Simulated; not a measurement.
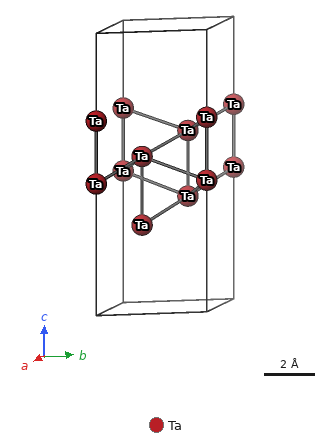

The input geometry (ball-and-stick view of the cell of the calculation, with the vacuum cut short, seen slightly off an axis). An atom can appear more than once, as a periodic image. Near neighbours in the periodic cell (some may lie outside the picture): Ta has 4 Ta at 2.55 to 2.84 Å; Ta has 7 Ta at 2.55 to 2.84 Å.

## Run report: Ta, single-point calculation

Ta (slab, 6 atoms in the cell), computed with DFT PBEsol, scalar-relativistic, plane waves, PAW, PAW set soft_1, no spin polarisation.

The structure derives from an entry of the Crystallography Open Database. Figures and captions count atoms from 1; the log counts them from 0 in places.

## The input
```yaml
crystal:
  lattice:
    - [4.6392671641, 0.0, 0.0]
    - [-2.3196335821, 4.0177232191, 0.0]
    - [0.0, 0.0, 19.9438808552]
  atoms:
    - { symbol: Ta, position: [0.6666666667, 0.3333333333, 0.2005627706] }
    - { symbol: Ta, position: [0.3333333333, 0.6666666667, 0.2480453268] }
    - { symbol: Ta, position: [0.0, 0.0, 0.2955278831] }
    - { symbol: Ta, position: [0.6666666667, 0.3333333333, 0.3400187737] }
    - { symbol: Ta, position: [0.3333333333, 0.6666666667, 0.3814681521] }
    - { symbol: Ta, position: [0.0, 0.0, 0.4233820346] }
basis:
  ecutwfc: 420
kpoints:
  mp_grid: { grid: [6, 6, 1] }
hamiltonian:
  xc: pbesol
  pseudopotentials: { kind: paw, paw: { folder: soft_1 } }
scf:
  occupations: { method: gaussian, width: 0.1 }
output:
  forces: true
  eigenvalues: true
  write_density: true
  write_potential: true
  elf: true
  volumetric_format: npy
efield:
  axis: 3
  dipole_correction: true
  ramp_width: 0.04
```

Hardware: 1 thread of Arm Neoverse V2, 24 GiB of memory available, shared host.

Launched with:
```bash
dft run input.yaml --threads 1 --pin off --max-ram 3072MiB --backend cpu --events-out ev --progress --plain --runs-dir out
```

## Output
```
Warning: [file] the record states the generating functional pbe (its physics header spells it `PBE`), which answers neither for hamiltonian.xc's functional nor for the pbesol family's — results may be inconsistent (PPs are generated against a specific XC)
Engine: dft, aarch64-unknown-linux-gnu
Pseudopotentials: kind: paw
Pseudopotential: Ta, paw, valence charge 13, recommended cutoff 420 eV (normal), [file]
Functional definition: PBEsol
  exchange = pbesol_x
  correlation = pbesol_c
Crystal: 6 atoms, lattice volume = 371.740 Å³
Basis set: ecut = 420 eV, 7321 PW (Γ), exchange–correlation on 64×64×270 points (8 copies of the dense FFT grid, shifted against one another)
Bands: 47, of which v1, the nominal top of the filled ones, is band 39 counted from 1 (38 counted from 0)
Symmetry: 6 space group operations
Space group: P3m1 (ITA 156), of the structure as read, at distance tolerance 7.2e-5 Å
k-points: 7 of 36 (time reversal used)
Non-local potential: Ta, projectors of the file, l = 0: 3, l = 1: 2, l = 2: 2, l = 3: 1
PAW form: soft (Blöchl's): semilocal exchange-correlation on the pseudo side does not see the compensation charge
PAW frozen core: Ta, regenerated for the run's functional, and the local potential with it (the file was generated under x = pbe(κ = 0.804, μ = 0.2195149727645171), c = pbe(β = 0.06672455060314922))
PAW one-centre angular grid: Ta, 590 points (default); XC on 64 Gauss nodes
Initial density: superposition of atomic densities (neutral atoms: chi_scale 0, normalization atom)
Initial wavefunctions: pseudopotential atomic-orbital guess
Functional: x = pbesol(κ = 0.804, μ = 0.12345679012345678), c = pbesol(β = 0.046)
SCF iter   1: F=—  HF=-58844.116890 eV  |F-HF|=—  |Δ(HF+E_count)|=         —  Δρ=4.16e-2  dr2=5.33e1  ethr=3.10e-3  p=-0.000 e·Å  D=-2.77e-6 V/Å  ΔV_dip=0.00 eV  dr2_dipole=1.29e0  V_vac-E_F(+/−)=7.30/7.30 eV  ⟨swp⟩=9.4  Hψ=1657  notcnv=0
efield: sawtooth ramp at fractional position 0.7920 (placed from the atoms, in the widest stretch of the axis that holds none; the zero of the levels goes with the place), width 0.0400; the density the first Hamiltonian is built on has a dipole p = -0.000 e·Å; the dipole correction subtracts the counter field D = -2.77e-6 V/Å, which shifts the + side's vacuum level by +0.00 eV against the − side's; the planar-averaged density in the ramp window peaks in size at 1.9e-6 e/Å³
preconditioner: auto → LDOS  [metal: Δε(μ)=0.042 eV  Ē_g=4.242 eV  σ=0.100 eV  W_gap=0.23  n_scr=66 (ndim 8)  ℏωp=10.5 eV  f_vac=0.585  D(μ)=4.63/eV (n_scr^D=8)  β→1.0]
SCF iter   2: F=—  HF=-58850.441431 eV  |F-HF|=—  |Δ(HF+E_count)|=    6.32e0  Δρ=7.67e-2  dr2=2.35e2  ethr=3.10e-3  p=0.162 e·Å  D=7.91e-2 V/Å  ΔV_dip=-1.58 eV  dr2_dipole=9.75e0  V_vac-E_F(+/−)=-0.21/1.37 eV  ⟨swp⟩=13.4  Hψ=2175  notcnv=0  defer=8  recentre
SCF iter   3: F=—  HF=-58838.702989 eV  |F-HF|=—  |Δ(HF+E_count)|=    1.17e1  Δρ=2.02e-2  dr2=1.37e1  ethr=3.10e-3  p=0.030 e·Å  D=1.44e-2 V/Å  ΔV_dip=-0.29 eV  dr2_dipole=1.77e-1  V_vac-E_F(+/−)=5.64/5.91 eV  ⟨swp⟩=7.9  Hψ=1356  notcnv=0  defer=12
SCF iter   4: F=—  HF=-58837.172816 eV  |F-HF|=—  |Δ(HF+E_count)|=    1.53e0  Δρ=5.66e-3  dr2=7.47e-1  ethr=3.10e-3  p=-0.162 e·Å  D=-7.89e-2 V/Å  ΔV_dip=1.57 eV  dr2_dipole=3.04e-1  V_vac-E_F(+/−)=5.29/3.72 eV  ⟨swp⟩=6.0  Hψ=667  notcnv=0  defer=17
SCF iter   5: F=—  HF=-58837.126503 eV  |F-HF|=—  |Δ(HF+E_count)|=   4.63e-2  Δρ=2.75e-3  dr2=2.12e-1  ethr=9.57e-4  p=-0.099 e·Å  D=-4.83e-2 V/Å  ΔV_dip=0.96 eV  dr2_dipole=2.51e-4  V_vac-E_F(+/−)=4.96/4.01 eV  ⟨swp⟩=4.0  Hψ=495  notcnv=0  defer=13
SCF iter   6: F=—  HF=-58837.104909 eV  |F-HF|=—  |Δ(HF+E_count)|=   2.16e-2  Δρ=6.84e-4  dr2=4.61e-3  ethr=2.72e-4  p=-0.039 e·Å  D=-1.92e-2 V/Å  ΔV_dip=0.38 eV  dr2_dipole=6.00e-4  V_vac-E_F(+/−)=3.94/3.56 eV  ⟨swp⟩=2.3  Hψ=449  notcnv=0  defer=13
SCF iter   7: F=—  HF=-58837.106200 eV  |F-HF|=—  |Δ(HF+E_count)|=   1.29e-3  Δρ=4.16e-4  dr2=3.11e-3  ethr=5.91e-6  p=-0.027 e·Å  D=-1.32e-2 V/Å  ΔV_dip=0.26 eV  dr2_dipole=3.40e-5  V_vac-E_F(+/−)=3.82/3.56 eV  ⟨swp⟩=3.3  Hψ=585  notcnv=0  defer=13
SCF iter   8: F=—  HF=-58837.105984 eV  |F-HF|=—  |Δ(HF+E_count)|=   2.16e-4  Δρ=1.09e-4  dr2=1.32e-4  ethr=3.98e-6  p=-0.020 e·Å  D=-9.54e-3 V/Å  ΔV_dip=0.19 eV  dr2_dipole=2.02e-6  V_vac-E_F(+/−)=3.71/3.52 eV  ⟨swp⟩=2.0  Hψ=420  notcnv=0  defer=13
SCF iter   9: F=—  HF=-58837.105988 eV  |F-HF|=—  |Δ(HF+E_count)|=   3.96e-6  Δρ=4.97e-5  dr2=7.08e-5  ethr=1.69e-7  p=-0.018 e·Å  D=-8.56e-3 V/Å  ΔV_dip=0.17 eV  dr2_dipole=3.61e-7  V_vac-E_F(+/−)=3.68/3.51 eV  ⟨swp⟩=2.9  Hψ=474  notcnv=0  defer=13
SCF iter  10: F=—  HF=-58837.106294 eV  |F-HF|=—  |Δ(HF+E_count)|=   3.06e-4  Δρ=1.19e-5  dr2=2.63e-6  ethr=9.07e-8  p=-0.018 e·Å  D=-8.81e-3 V/Å  ΔV_dip=0.18 eV  dr2_dipole=3.64e-7  V_vac-E_F(+/−)=3.69/3.51 eV  ⟨swp⟩=2.0  Hψ=412  notcnv=0  defer=13
SCF iter  11: F=—  HF=-58837.106296 eV  |F-HF|=—  |Δ(HF+E_count)|=   2.05e-6  Δρ=5.38e-6  dr2=3.65e-7  ethr=3.38e-9  p=-0.018 e·Å  D=-8.88e-3 V/Å  ΔV_dip=0.18 eV  dr2_dipole=3.07e-8  V_vac-E_F(+/−)=3.69/3.51 eV  ⟨swp⟩=2.6  Hψ=495  notcnv=0  defer=13
SCF iter  12: F=-58837.106297 eV  HF=-58837.106297 eV  |F-HF|=5.32e-8  |Δ(HF+E_count)|=   3.71e-7  Δρ=1.93e-6  dr2=4.68e-8  ethr=1.28e-10  p=-0.018 e·Å  D=-8.89e-3 V/Å  ΔV_dip=0.18 eV  dr2_dipole=1.40e-9  V_vac-E_F(+/−)=3.69/3.51 eV  ⟨swp⟩=28.3  Hψ=3322  notcnv=0
SCF 1 converged in 12 iterations: F = -58837.106297 eV  dr2 = 4.68e-8
  greatest PAW one-centre occupation: 0.999 electrons in one spin orbital (limit 2), on the Ta atom at site 3 (counted from 0), in its partial waves of l = 0
```

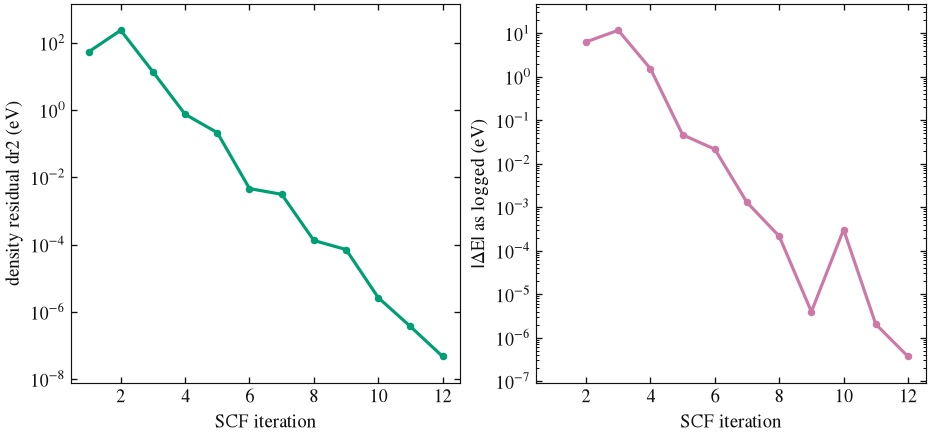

Convergence of the self-consistent field: density residual dr2 and size of the energy change against the SCF iteration. The residual comes down, with one marked jump up, by a factor of about 4, at step 2.

```
WARN: The output density's exchange-correlation potential varies sharply where the density is thin. Do not read a vacuum level from v_tot or v_xc, or from such a field of the output density. On a cell that repeats whose density bears no net charge and no dipole along the vacuum's axis use v_es (v_loc + v_h of the components); under efield.dipole_correction with no amplitude use v_es + v_field, which holds any external_charges[].barrier, or the levels of the report's work_function block, which leave it out; under a non-zero efield.amplitude the vacuum is tilted and has no level; on a cell that repeats and bears such a dipole with no correction it is tilted too, and efield.dipole_correction with no amplitude gives each side of its ramp a level where efield: is served; in a cell that repeats whose density bears a net charge (total_charge, or a fill off its count) it is curved and has none; of a slab under crystal.periodic whose density bears no net charge use v_es, which has a level on each side, short of where the two are joined; of another it falls or rises all the way out and has none; of a slab beside external_charges read slab_vacuum_level instead, which it has where they leave it neutral. The grid or the basis barely resolves most such structure, and the values can differ between equally converged runs; as a rule a tighter scf.convergence.dr2_threshold does not remove it. Where the density itself ripples (under the LDA too) a higher basis.ecutwfc lessens it. The files hold the spikes' plane waves up to the density's cutoff. Files: v_tot_of_output_density and the like, and their columns of v_z.tsv (output.write_potential); v_xc_of_output_density and the like, and their columns of v_comp_z.tsv (output.write_potential_components). Measured: with its Gaussian average of σ = 0.25 Å subtracted twice, the exchange-correlation potential is over 0.1 eV at 1462 of the grid points where the equally averaged density (valence and model cores) is under 1e-3 e/Å³, and 0.880 eV at the most among them, at an averaged density of 4.6e-8 e/Å³. The input density's (outcome.potential() and, of a run that writes arrays, v_tot and v_xc) is over 0.1 eV, so measured, at 5 points of its own thin density, 0.212 eV at the most. See output.write_potential in the manual, Limitations
SCF converged after 12 iterations
Free energy (F): -58837.106297 eV
Harris-Foulkes:  -58837.106297 eV  (|F-HF|=5.32e-8)
Internal energy: -58837.080470 eV  (E = F + TS)
E sigma→0 (E₀):  -58837.093383 eV
Entropy (-TS):   -0.025826 eV (-4.304 meV/atom)
Fermi energy:    2.920006 eV
Dipole field:    D = -0.008854 V/Å  (p = -0.018189 e·Å, saw-weighted, corrected)
Work function:   Φ+ = 3.6900 eV   Φ− = 3.5134 eV
Levels:          The Fermi level and band energies are counted from a zero that moves with the ramp; work functions are not
--- Per-component energies (eV) ---
  E_band       = -1857.952089
  E_kinetic    = 2359.581598
  E_local      = -55546.981675  (includes V_loc(G=0)·N_el)
  E_nonlocal   = -51.490840
  E_hartree    = 26700.864334
  E_xc         = -1906.460604
  E_vxc        = -1392.425394  (∫ρ·V_xc dr)
  E_paw        = -49086.879520  (= ΣΔE_a)
  E_vpaw       = -628.431444  (= ΣTr[D̂ρ^β])
  E_aug_tail   = 0.000598  (compensation charges beyond the density's cutoff)
  E_efield     = 0.000081  (sawtooth field / dipole correction)
  E_vefield    = 0.039577  (∫n·V_field dr)
  E_ewald      = 18693.003282
  E_core_change = 1.282277  (= ΣΔE_core)
  E_smearing   = -0.025826  (= −TS)
  E_closure    = 0.000000  (closes the sum)
  Σ components = -58837.106297   (vs F -58837.106297, Δ=0.00e0)
--- Forces (eV/Å), atoms counted from 1 ---
  atom   1  Ta     0.00000000     0.00000000     2.02404405
  atom   2  Ta     0.00000000     0.00000000    -0.16212433
  atom   3  Ta    -0.00000000    -0.00000000    -1.84520035
  atom   4  Ta     0.00000000     0.00000000    -0.00637699
  atom   5  Ta    -0.00000000     0.00000000    -0.01071130
  atom   6  Ta     0.00000000    -0.00000000     0.00018600
  max |Σ_I F_I| component: 1.83e-4 eV/Å
--- Band table (eV; the first three rows and the last of 7) ---
  k-point 0: bands = ["-64.9026", "-64.6005", "-64.3485", "-64.1961", "-64.0100", "-63.9482", "-31.6723", "-31.5794", "-31.3489", "-31.3489", "-31.2050", "-31.2050", "-31.1558", "-31.1558", "-30.9624", "-30.8144", "-30.8144", "-30.7753", "-30.4383", "-30.3491", "-30.3491", "-30.2034", "-30.2034", "-30.1956", "-4.2406", "-1.6332", "-0.6032", "-0.6032", "0.8942", "1.0390", "1.0390", "1.2550", "1.5947", "1.5947", "1.8119", "2.0398", "2.0398", "2.6019", "2.6019", "2.9779", "3.1524", "3.2297", "3.2297", "5.2302", "5.3449", "5.3449", "5.5359"]
  k-point 1: bands = ["-64.9022", "-64.5992", "-64.3447", "-64.1974", "-64.0124", "-63.9502", "-31.6818", "-31.5939", "-31.3963", "-31.3649", "-31.2819", "-31.2523", "-31.0754", "-31.0681", "-30.9685", "-30.8020", "-30.7790", "-30.7091", "-30.4575", "-30.3440", "-30.3399", "-30.2691", "-30.2035", "-30.1872", "-3.8483", "-1.4598", "-0.4774", "-0.3791", "0.3531", "0.5033", "1.0150", "1.1035", "1.4465", "1.6535", "2.0746", "2.1556", "2.2089", "2.7210", "2.7966", "3.0542", "3.2986", "3.3866", "3.6959", "4.8988", "5.0948", "5.2257", "5.4106"]
  k-point 2: bands = ["-64.9014", "-64.5968", "-64.3364", "-64.2005", "-64.0175", "-63.9541", "-31.7036", "-31.6271", "-31.4852", "-31.3472", "-31.3219", "-31.2393", "-31.1093", "-31.0164", "-30.8727", "-30.7907", "-30.7019", "-30.6469", "-30.5079", "-30.3883", "-30.3357", "-30.2992", "-30.2041", "-30.1718", "-2.7942", "-1.1099", "-0.6364", "-0.1512", "0.1122", "0.2458", "1.0287", "1.1100", "1.1851", "1.6377", "1.9659", "2.0993", "2.1833", "2.7580", "2.8090", "3.3448", "3.5298", "3.6696", "3.9807", "4.5016", "4.6342", "5.1121", "5.3834"]
  k-point 6: bands = ["-64.9007", "-64.5951", "-64.3297", "-64.2028", "-64.0219", "-63.9569", "-31.7056", "-31.6856", "-31.4005", "-31.3253", "-31.3153", "-31.2913", "-31.1188", "-31.0362", "-31.0156", "-30.7194", "-30.7086", "-30.5524", "-30.5033", "-30.3422", "-30.3321", "-30.3035", "-30.2603", "-30.1485", "-1.2515", "-1.1926", "-1.0752", "-0.2617", "-0.0269", "0.0042", "1.2551", "1.3927", "1.7780", "2.0129", "2.1021", "2.1084", "2.3965", "2.7500", "2.7902", "2.8972", "2.9386", "3.3267", "4.1919", "4.2634", "4.3102", "4.4713", "4.9399"]
```

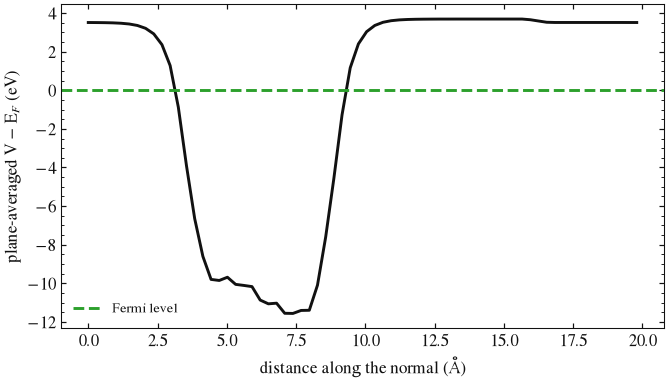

Plane average of the electrostatic potential energy of an electron across the cell, from the Fermi level. The vacuum level lies 3.69 eV above the Fermi level on the upper side and 3.51 eV on the lower.

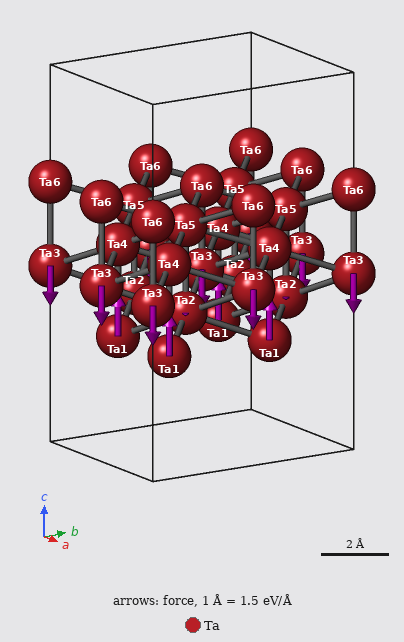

Forces on the atoms as pink arrows (ball-and-stick view of the 2 × 2 repeat of the cell, with the vacuum cut short, seen slightly off an axis; atoms are numbered from 1 in the order of the input); the smallest are left out. The largest act on Ta1 (2.02 eV/Å); Ta3 (1.85 eV/Å). The geometry is not a stationary point of this energy.

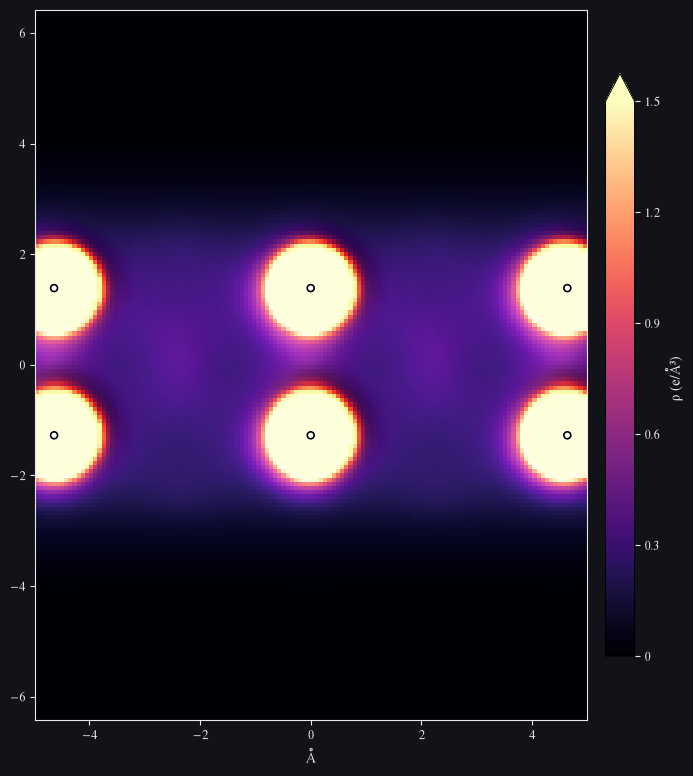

Valence electron density on the (100) plane of the calculation cell, a cut from vacuum to vacuum. Circles mark the nuclei in the plane (Ta). The section cuts through Ta sites. Ta–Ta (2.66 Å): the density is about 0.47 e/Å³ at the midpoint. The density dies away to nearly zero in the vacuum. Core electrons are frozen (PAW), so the fields are smoothed inside the atomic spheres.

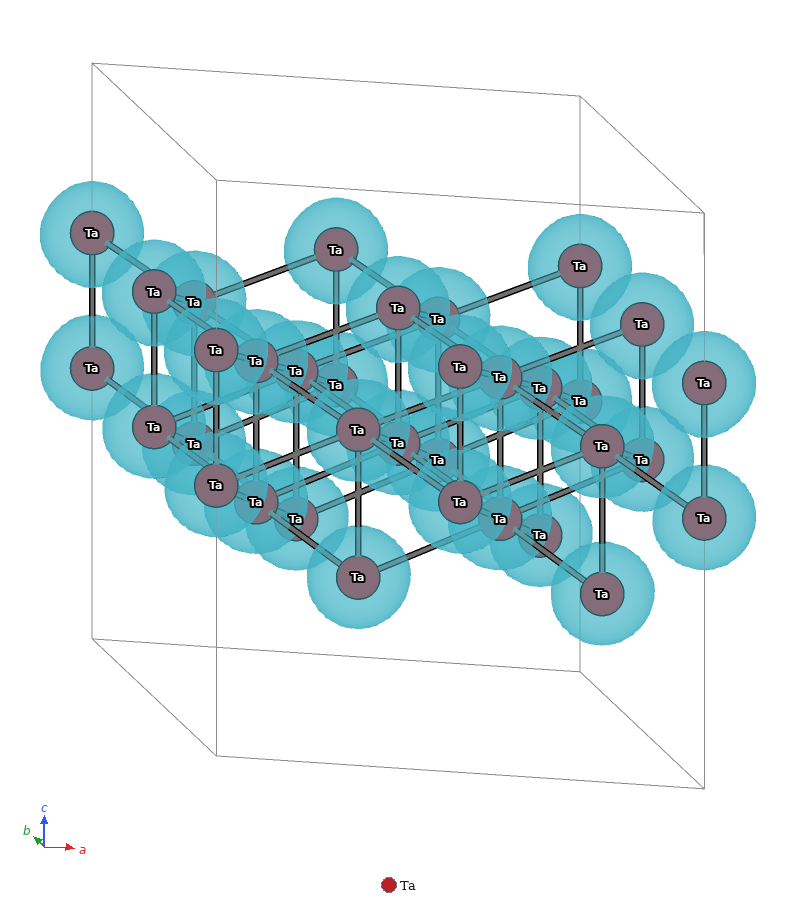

Isosurface of the valence pseudo-density at 0.8 e/Å³ (cyan), seen slightly off an axis. Sticks mark near contacts. At this value the density breaks into separate islands; it holds about 65 % of the electrons treated as valence (semicore included). It is pinched off along the Ta–Ta (2.55 Å), Ta–Ta (2.66 Å), Ta–Ta (2.78 Å) and Ta–Ta (2.82 Å) contacts. On the grid the lowest density along these lines, outside the cores, is 0.55 e/Å³ (Ta–Ta, 2.55 Å), 0.47 e/Å³ (Ta–Ta, 2.66 Å), 0.37 e/Å³ (Ta–Ta, 2.78 Å) and 0.32 e/Å³ (Ta–Ta, 2.82 Å).

## Results in brief

| quantity | value |
| --- | --- |
| outcome | converged |
| electrons treated | 78 |
| free energy | −58837.1063 eV |
| work function, top face | 3.69 eV |
| work function, bottom face | 3.51 eV |
| Fermi energy | 2.920 eV |
| gap on the k-point mesh | none (metallic) |
| work function (upper face) | 3.69 eV |
| largest force (length of the vector) | 2.024 eV/Å |
| wall time | 17 s |
| peak memory | 0.47 GiB |

## Notes

Notes on the run: the PAW datasets were made with another functional; the exchange-correlation potential is rough where the density is thin. Spin–orbit coupling is left out, which matters for Ta.
